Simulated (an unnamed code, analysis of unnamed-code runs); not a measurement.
## Li2ZnCl4 (Fd-3m):H_i (+1), local modes and isotope shifts

Aim: the vibrational modes that H_i brings to Li2ZnCl4 (Fd-3m) at charge +1. Model: a cell of 56 host atoms with 1 H put in, relaxed beforehand.

Main program and level: unnamed code; plane-wave PAW DFT, PBEsol; finite-displacement force constants among the atoms nearest to a defect, the others at rest; PAW set soft_1.

## (1) The starting structure

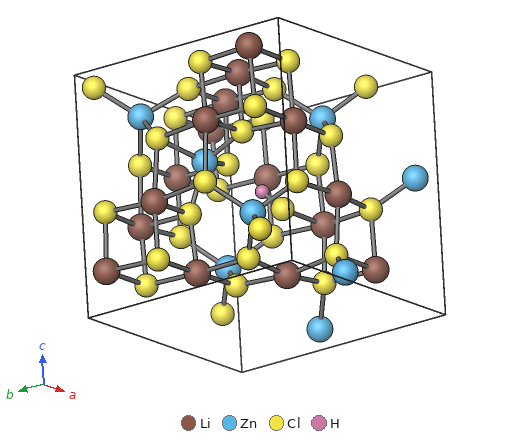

Start, viewed from a free direction; lithium brown, zinc blue, chlorine yellow, hydrogen pink.

The cell holds 57 atoms: 16 Li, 8 Zn, 32 Cl and 1 H. Cell: a = 10.232 Å, b = 10.232 Å, c = 10.232 Å, α = 90.0°, β = 90.0°, γ = 90.0°. It derives from Li2ZnCl4 (space group Fd-3m). Nearest the centre at fractional (0.314, 0.686, 0.686): H57 at 0.88 Å, Cl26 at 1.07 Å, Cl34 at 2.57 Å, Zn22 at 2.60 Å, Cl50 at 3.00 Å, Cl54 at 3.00 Å, Li12 at 3.45 Å, Li1 at 3.50 Å. The cell carries charge +1.

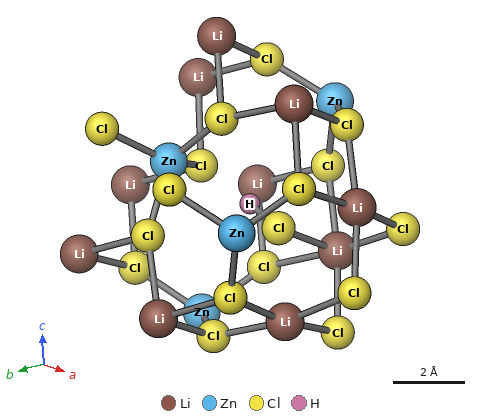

The atoms within 5 Å of the centre.

The cell's shortest repeat is 10.2 Å.

## (2) Vibrational modes, charge +1

Forces under small displacements give the force constants. A mode that lives on the defect needs only the atoms around it, at up to six displacements each.

The 7 atoms nearest to the defect's light atom are displaced in turn, the others stay at rest.

phon.qp1/input.yaml

```yaml
crystal:
  lattice:
    - [10.23227833, 0.0, 0.0]
    - [0.0, 10.23227833, 0.0]
    - [0.0, 0.0, 10.23227833]
  atoms:
    - { symbol: Li, position: [0.37981705475, 0.35544672047, 0.62486806616] }
    - { symbol: Li, position: [0.37954635416, 0.87470284217, 0.12797086596] }
    - { symbol: Li, position: [0.87373788721, 0.37746551384, 0.128574812] }
    - { symbol: Li, position: [0.87041708731, 0.87592683046, 0.60361555696] }
    - { symbol: Li, position: [0.37954309422, 0.12794869378, 0.8747158344] }
    - { symbol: Li, position: [0.37983960969, 0.62475953306, 0.35533458681] }
    - { symbol: Li, position: [0.87371781826, 0.12845124373, 0.37755390386] }
    - { symbol: Li, position: [0.87040320849, 0.60358286939, 0.8759217336] }
    - { symbol: Li, position: [0.12150408638, 0.12884908789, 0.6151714193] }
    - { symbol: Li, position: [0.12143355552, 0.61515375152, 0.12892685001] }
    - { symbol: Li, position: [0.61938906346, 0.12508788716, 0.12515471417] }
    - { symbol: Li, position: [0.63796324105, 0.61917242935, 0.61916490297] }
    - { symbol: Li, position: [0.12568024692, 0.36618697353, 0.8729276223] }
    - { symbol: Li, position: [0.12575336628, 0.8729205652, 0.36628022912] }
    - { symbol: Li, position: [0.62528209741, 0.37354977437, 0.37364217372] }
    - { symbol: Li, position: [0.62562156641, 0.87120826544, 0.87119715837] }
    - { symbol: Zn, position: [0.00758265354, 0.01795682333, 0.01802858063] }
    - { symbol: Zn, position: [0.00382714836, 0.49958937095, 0.49962087667] }
    - { symbol: Zn, position: [0.50139189421, -0.00318958901, 0.4985821467] }
    - { symbol: Zn, position: [0.5014389423, 0.49854440432, -0.00314849925] }
    - { symbol: Zn, position: [0.25320634849, 0.25052054635, 0.25054402586] }
    - { symbol: Zn, position: [0.13526044192, 0.81368393708, 0.81377649352] }
    - { symbol: Zn, position: [0.74650443463, 0.24513276208, 0.74764757913] }
    - { symbol: Zn, position: [0.74651028516, 0.74760545199, 0.24515685661] }
    - { symbol: Cl, position: [0.37848159933, 0.11964103522, 0.11966199648] }
    - { symbol: Cl, position: [0.38212650593, 0.629963514, 0.63014470252] }
    - { symbol: Cl, position: [0.87636437475, 0.11987018086, 0.61956060307] }
    - { symbol: Cl, position: [0.87635636469, 0.6194771717, 0.1198876909] }
    - { symbol: Cl, position: [0.37391858648, 0.36990088179, 0.86861093082] }
    - { symbol: Cl, position: [0.37392903114, 0.86857289397, 0.36990266982] }
    - { symbol: Cl, position: [0.87188889572, 0.37341323431, 0.37349529125] }
    - { symbol: Cl, position: [0.91014001265, 0.87236798277, 0.87245427743] }
    - { symbol: Cl, position: [0.37871691893, 0.38068205001, 0.3806998954] }
    - { symbol: Cl, position: [0.35122320835, 0.86113989384, 0.86128082489] }
    - { symbol: Cl, position: [0.87700335115, 0.36757083392, 0.87851150512] }
    - { symbol: Cl, position: [0.87702034428, 0.87844205638, 0.36759073032] }
    - { symbol: Cl, position: [0.37057764607, 0.12056662668, 0.62869180583] }
    - { symbol: Cl, position: [0.37054550902, 0.62866077879, 0.12052964943] }
    - { symbol: Cl, position: [0.86593444545, 0.13287876268, 0.1329914001] }
    - { symbol: Cl, position: [0.87707814279, 0.62964056021, 0.62966976638] }
    - { symbol: Cl, position: [0.13241699725, 0.37094598645, 0.62750436739] }
    - { symbol: Cl, position: [0.13360510883, 0.87102999767, 0.12606690394] }
    - { symbol: Cl, position: [0.62705147224, 0.37076885604, 0.12690965117] }
    - { symbol: Cl, position: [0.63024756993, 0.86865903215, 0.6294154327] }
    - { symbol: Cl, position: [0.13362650393, 0.12597705032, 0.87111980175] }
    - { symbol: Cl, position: [0.13242866424, 0.62745630381, 0.37099048146] }
    - { symbol: Cl, position: [0.62705669115, 0.12685396307, 0.37082387653] }
    - { symbol: Cl, position: [0.63023461548, 0.62938606655, 0.86866107592] }
    - { symbol: Cl, position: [0.12226517416, 0.37357252337, 0.12021715771] }
    - { symbol: Cl, position: [0.11357244566, 0.8847255116, 0.60872327679] }
    - { symbol: Cl, position: [0.62041089301, 0.37686437861, 0.62126014403] }
    - { symbol: Cl, position: [0.62181813503, 0.87642615266, 0.11203863553] }
    - { symbol: Cl, position: [0.12227693541, 0.12019514027, 0.37359240705] }
    - { symbol: Cl, position: [0.11354365171, 0.60861325121, 0.88481308291] }
    - { symbol: Cl, position: [0.62180636432, 0.11203769443, 0.87648878525] }
    - { symbol: Cl, position: [0.62041040809, 0.62120004111, 0.3768595775] }
    - { symbol: H, position: [0.38192576911, 0.72334945164, 0.72368608085] }
  host:
    repeats: [1, 1, 1]
    atoms:
      - { symbol: Li, position: [0.375, 0.375, 0.625] }
      - { symbol: Li, position: [0.375, 0.875, 0.125] }
      # ... 54 more atoms of the perfect host
total_charge: 1
basis:
  ecutwfc: 420
  xc_grid: 2
hamiltonian:
  xc: pbesol
  pseudopotentials: { kind: paw, paw: { folder: soft_1 }, xc_functional: pbe }
kpoints:
  mp_grid: { grid: [1, 1, 1] }
scf:
  occupations: { method: fermi_dirac, width: 0.01 }
  max_iter: 100
output: {}
checkpoint:
  read: "../qp1.relax_smeared.run"
  write: "../phon.qp1.run"
  compress: false
  write_wavefunctions: false
  write_every: 100000
phonons:
  supercell: [1, 1, 1]
  displaced_sites: [11, 21, 25, 33, 43, 47, 56]
```

Run with:

```sh
> dft run input.yaml --threads 4 --pin off --max-ram 7536MiB --backend cpu --events-out ev --progress --plain --runs-dir out
```

Numbers of over 12 decimals in the logs are rounded to 6 here.

Log:

```text
[... repeated set-up lines and file paths are left out, and long positions are rounded to six places ...]
Engine: dft, aarch64-unknown-linux-gnu
Pseudopotentials: kind: paw
Pseudopotential: Li, paw, valence charge 3, recommended cutoff 420 eV (normal), soft_1/Li.paw
Pseudopotential: Zn, paw, valence charge 12, recommended cutoff 420 eV (normal), soft_1/Zn.paw
Pseudopotential: Cl, paw, valence charge 7, recommended cutoff 420 eV (normal), soft_1/Cl.paw
Pseudopotential: H, paw, valence charge 1, recommended cutoff 420 eV (normal), soft_1/H.paw
Functional definition: PBEsol
  exchange = pbesol_x
  correlation = pbesol_c
Crystal: 57 atoms, lattice volume = 1071.315 Å³
Basis set: ecut = 420 eV, 20863 PW (Γ), exchange–correlation on 144×144×144 points (8 copies of the dense FFT grid, shifted against one another)
Bands: 241, of which v1, the nominal top of the filled ones, is band 184 counted from 1 (183 counted from 0)
Symmetry: 1 space group operations
k-points: 1
Non-local potential: Li, projectors of the file, l = 0: 3, l = 1: 2, l = 2: 1
Non-local potential: Zn, projectors of the file, l = 0: 2, l = 1: 2, l = 2: 3, l = 3: 1
Non-local potential: Cl, projectors of the file, l = 0: 2, l = 1: 2, l = 2: 1
Non-local potential: H, projectors of the file, l = 0: 2, l = 1: 1
PAW form: soft (Blöchl's): semilocal exchange-correlation on the pseudo side does not see the compensation charge
PAW frozen core: Zn, regenerated for the run's functional, and the local potential with it (the file was generated under x = pbe(κ = 0.804, μ = 0.219515), c = pbe(β = 0.066725))
PAW frozen core: Cl, regenerated for the run's functional, and the local potential with it (the file was generated under x = pbe(κ = 0.804, μ = 0.219515), c = pbe(β = 0.066725))
PAW one-centre angular grid: Li, 110 points (default); XC on 64 Gauss nodes
PAW one-centre angular grid: Zn, 590 points (default); XC on 64 Gauss nodes
PAW one-centre angular grid: Cl, 110 points (default); XC on 64 Gauss nodes
PAW one-centre angular grid: H, 110 points (default); XC on 64 Gauss nodes
Initial density: read from a saved state, or passed on in memory by an earlier SCF of this step, an earlier step, the calling program or the single point that the run made first
Stability of the state it starts from, as read at its close in the unpolarized treatment: not read negative (Ritz values of 1 − χ₀K, real part plus size of imaginary part, from 1.1 to 1.3, by its mixing steps under no symmetry)
Initial wavefunctions: those read from a saved state, or passed on in memory by an earlier step or the calling program
Functional: x = pbesol(κ = 0.804, μ = 0.123457), c = pbesol(β = 0.046)
iter 1 solved again at ethr=3.54e-12 eV; its pass at ethr=3.10e-3 eV (dr2=1.30e-8 eV) is discarded
SCF iter   1: F=—  HF=-63545.345569 eV  |F-HF|=—  |Δ(HF+E_count)|=         —  Δρ=1.06e-6  dr2=1.29e-8  ethr=3.54e-12  ⟨swp⟩=3.0  Hψ=675  notcnv=0
preconditioner: auto → Resta (q_TF=auto, 2.283 Å⁻¹)  ε∞=3.7  [insulator: Δε(μ)=4.187 eV  Ē_g=12.625 eV  σ=0.010 eV  W_gap=1.00  n_scr=202 (ndim 8)  ℏωp=20.8 eV  f_vac=0.012  D(μ)=0.00/eV (n_scr^D=0)  ε∞_Penn≈3.7]
SCF iter   2: F=—  HF=-63545.345569 eV  |F-HF|=—  |Δ(HF+E_count)|=   8.35e-9  Δρ=6.62e-7  dr2=6.04e-9  ethr=3.52e-12  ⟨swp⟩=2.0  Hψ=342  notcnv=0
SCF iter   3: F=—  HF=-63545.345569 eV  |F-HF|=—  |Δ(HF+E_count)|=   7.20e-9  Δρ=4.95e-7  dr2=1.55e-9  ethr=1.64e-12  ⟨swp⟩=2.0  Hψ=417  notcnv=0
SCF iter   4: F=—  HF=-63545.345569 eV  |F-HF|=—  |Δ(HF+E_count)|=  5.31e-10  Δρ=9.78e-8  dr2=8.57e-11  ethr=1.00e-12  ⟨swp⟩=2.0  Hψ=336  notcnv=0
SCF iter   5: F=-63545.345569 eV  HF=-63545.345569 eV  |F-HF|=0.00e0  |Δ(HF+E_count)|=  1.46e-11  Δρ=3.14e-8  dr2=9.48e-12  ethr=1.00e-12  ⟨swp⟩=4.0  Hψ=780  notcnv=0
SCF 1 converged in 5 iterations: F = -63545.345569 eV  dr2 = 9.48e-12
[...]
SCF 8 converged in 9 iterations: F = -63545.345549 eV  dr2 = 2.87e-12
[...]
SCF 9 converged in 10 iterations: F = -63545.345554 eV  dr2 = 2.43e-12
[...]
SCF 10 converged in 8 iterations: F = -63545.345562 eV  dr2 = 5.00e-12
[...]
SCF 11 converged in 10 iterations: F = -63545.345560 eV  dr2 = 2.37e-12
[...]
SCF 12 converged in 8 iterations: F = -63545.345559 eV  dr2 = 5.22e-12
[...]
SCF 13 converged in 10 iterations: F = -63545.345563 eV  dr2 = 2.82e-12
[...]
SCF 14 converged in 9 iterations: F = -63545.345561 eV  dr2 = 3.78e-12
[...]
SCF 39 converged in 10 iterations: F = -63545.345564 eV  dr2 = 9.62e-13
[...]
SCF 40 converged in 9 iterations: F = -63545.345563 eV  dr2 = 3.49e-12
[...]
SCF 41 converged in 10 iterations: F = -63545.345563 eV  dr2 = 9.08e-13
[...]
SCF 42 converged in 9 iterations: F = -63545.345564 eV  dr2 = 3.47e-12
[...]
SCF 43 converged in 10 iterations: F = -63545.345563 eV  dr2 = 9.00e-13
SCF converged after 5 iterations
Free energy (F): -63545.345569 eV
Harris-Foulkes:  -63545.345569 eV  (|F-HF|=0.00e0)
Internal energy: -63545.345569 eV  (E = F + TS)
E sigma→0 (E₀):  -63545.345569 eV
Fermi energy:    4.287717 eV
--- Per-component energies (eV) ---
  E_band       = -2113.601214
  E_kinetic    = 6333.493825
  E_local      = -28367.570722  (includes V_loc(G=0)·N_el)
  E_nonlocal   = 7293.313671
  E_hartree    = 10342.796256
  E_xc         = -4169.672584
  E_vxc        = -4310.740309  (∫ρ·V_xc dr)
  E_paw        = -35791.167545  (= ΣΔE_a)
  E_vpaw       = -3747.694764  (= ΣTr[D̂ρ^β])
  E_aug_tail   = 0.004774  (compensation charges beyond the density's cutoff)
  E_ewald      = -19195.431920
  E_core_change = 8.888677  (= ΣΔE_core)
  E_smearing   = -0.000000  (= −TS)
  E_closure    = -0.000000  (closes the sum)
  E_deformation_potential = 10.789883  (in the stress; not in F)
  Σ components = -63545.345569   (vs F -63545.345569, Δ=0.00e0)
--- Forces (eV/Å), atoms counted from 1 ---
  atom   1  Li    -0.00020770    -0.00059477    -0.00069677
  atom   2  Li    -0.00046313     0.00022313     0.00010971
  [... 3 atoms left out ...]
  atom   6  Li    -0.00034175    -0.00044624    -0.00005526
  [... 5 atoms left out ...]
  atom  12  Li    -0.00044242    -0.00007563     0.00014007
  [... 9 atoms left out ...]
  atom  22  Zn     0.00005916     0.00250952     0.00430863
  [... 3 atoms left out ...]
  atom  26  Cl     0.00014268     0.00639137     0.00408572
  [... 7 atoms left out ...]
  atom  34  Cl    -0.00096981     0.00034667    -0.00074176
  [... 11 atoms left out ...]
  atom  46  Cl     0.00006223     0.00031813     0.00012086
  [... 3 atoms left out ...]
  atom  50  Cl    -0.00001829    -0.00063996    -0.00233439
  [... 3 atoms left out ...]
  atom  54  Cl     0.00023649     0.00043318    -0.00221967
  [... 2 atoms left out ...]
  atom  57  H     -0.00141939    -0.00560562    -0.00626047
  max |Σ_I F_I| component: 9.24e-6 eV/Å
--- Band table (eV) ---
  k-point 0: bands = ["-40.9845", "-40.6652", "-40.6647", "-40.6560", [... 233 left out ...] "11.9462", "11.9734", "12.0013", "12.0149"]
--- Phonons: 42 displaced members + reference (amplitude 0.0025 Å, Σ member SCF iterations 391) ---
  symmetry images taken by strict's conditions (phonons.symmetry_images: auto; settled by no image being taken that strict refuses)
  force constants formed among 7 of 57 sites (Li 11, Zn 21, Cl 25, Cl 33, Cl 43, Cl 47, H 56); the other 50 at rest. The modes move the named sites alone.
  the frequencies, the zero-point energy and the sums are of the block with the acoustic sum rule laid on its rows. Row sums over every site: 2.8e-4 eV/Å² at the most
  transpose residual: 3.6e-5 eV/Å²
  largest component of a force at the reference: 6.4e-3 eV/Å on a named site, 2.4e-3 eV/Å on a site at rest
  frequencies among the named sites at Γ of the cell (cm⁻¹): 83.14 87.23 100.65 105.43 112.37 122.46 137.26 138.33 141.36 145.25 162.84 213.88 222.31 238.09 243.34 244.24 250.47 299.93 492.88 590.99 2140.25
  unstable modes among the named sites: 0
  frequencies as built, with no sum rule (cm⁻¹): 83.14 87.23 100.65 105.43 112.37 122.46 137.26 138.32 141.36 145.25 162.84 213.88 222.31 238.09 243.34 244.24 250.46 299.92 492.88 590.97 2140.24
  zero-point energy: 0.388859 eV/cell   skipped modes (ω ≤ 0): 0
  not written: the harmonic force-constant file, the file of eigenvectors (these modes' are written with the force constants), the density of states and the dispersion, which are of every site
```

Elapsed: 8 min, on 4 threads of Arm Neoverse N1, shared host; peak memory 1.2 GiB; 30 min of CPU time.

Reading the cycles: dr2 is the Hartree energy of the density residual (eV), the measure of convergence; HF is the Harris–Foulkes estimate of the energy, which meets the free energy F at convergence.

Frequencies (cm⁻¹): 83, 87, 101, 105, 112, 122, 137, 138, 141, 145, 163, 214, 222, 238, 243, 244, 250, 300, 493, 591, 2140.

The highest modes, neighbours within 0.3 cm⁻¹ together, with the atoms that hold the largest share of the mass-weighted motion:

```
mode (cm⁻¹)  modes   mostly on  share
       2140      1         H57   0.97
        591      1         H57   0.99
        493      1         H57   0.97
        300      1        Li12   0.97
        250      1        Li12   0.80
        244      1  3 Cl atoms   0.76
        243      1  3 Cl atoms   0.77
        238      1        Li12   0.91
        222      1  2 Cl atoms   0.92
        214      1        Zn22   1.00
        163      1  4 Cl atoms   0.95
        145      1  4 Cl atoms   0.97
```

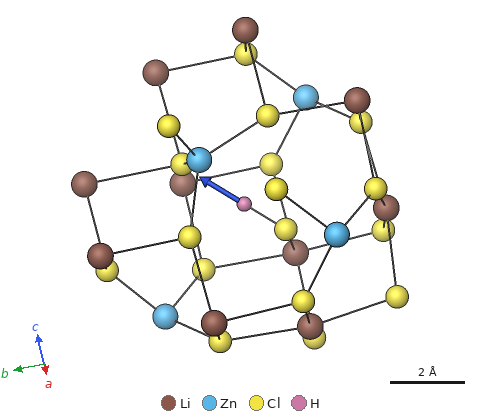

Displacements in the mode at 2140 cm⁻¹; arrows are exaggerated.

The same force constants with one atom's mass changed (harmonic; one of equivalent atoms and modes; a selection: the three modes with most weight on each atom were tried, and rows pass where the shift fits the atom's share). 0.113 u is the muon, whose zero-point motion makes the harmonic value poor.

```
atom  mass (u)  new mass (u)  mode (cm⁻¹)  with the new mass (cm⁻¹)  old over new
Cl34    35.450        36.966          122                       120         1.017
Cl26    35.450        36.966          105                       104         1.015
Cl26    35.450        36.966           87                        86         1.015
Cl26    35.450        36.966           83                        82         1.012
Cl34    35.450        36.966           83                        82         1.007
 H57     1.008         0.113         2140                      6290         0.340
 H57     1.008         0.113          591                      1752         0.337
 H57     1.008         0.113          493                      1452         0.340
 H57     1.008         2.014         2140                      1538         1.391
 H57     1.008         2.014          591                       422         1.401
 H57     1.008         2.014          493                       354         1.393
 H57     1.008         3.016         2140                      1277         1.676
 H57     1.008         3.016          591                       349         1.693
 H57     1.008         3.016          493                       294         1.677
```

## (3) Outcome

```json
{
  "atoms displaced": "7",
  "highest modes": "2140, 591, 493, 300 cm⁻¹",
  "highest mode lies on": "H57, share 0.97"
}
```

The highest mode among the displaced atoms lies at 2140 cm⁻¹, with a share of 0.97 on H57. More than 3 % above the host's highest zone-centre mode (369 cm⁻¹, from a linear-response run of the host's unit cell, which may be at another functional or a lower cutoff, so it is good to some per cent) lie 2140 cm⁻¹ (H57), 591 cm⁻¹ (H57), 493 cm⁻¹ (H57). A mode above the host's spectrum can't spread into the crystal, and holding atoms can only lower the highest mode, so that one is local unless the host has higher modes off the zone centre. In the relaxed cell the nearest neighbours of H57 are Cl26 at 1.35 Å, Cl34 at 2.02 Å and Zn22 at 2.84 Å. Deuterium moves the 2140 cm⁻¹ mode to 1538 cm⁻¹, a ratio of 1.391 against √2 = 1.414 for a hydrogen on a fixed wall. These values are harmonic: anharmonicity lowers a free stretch of hydrogen by some per cent, and for hydrogen in a short hydrogen bond or a bridge it is much larger. Limits: harmonic modes at zero temperature, the far atoms held, one cell of 57 atoms sampled at the zone centre, and PBEsol's own bond lengths, which move frequencies by a few per cent.

[Logs are printed without paths, hosts, clocks, repeated set-up lines and the standing remarks that a program may print on its own settings, such as how far it seeks lower states.]

[Hosts, paths, dates, database ids (printed as entryN), source tags and the programs' standing remarks are cut or masked in the printed files.]

[For some hosts the program warned that the k-mesh of the response run may be too coarse for force constants and the static dielectric constant; such warnings are not shown here.]
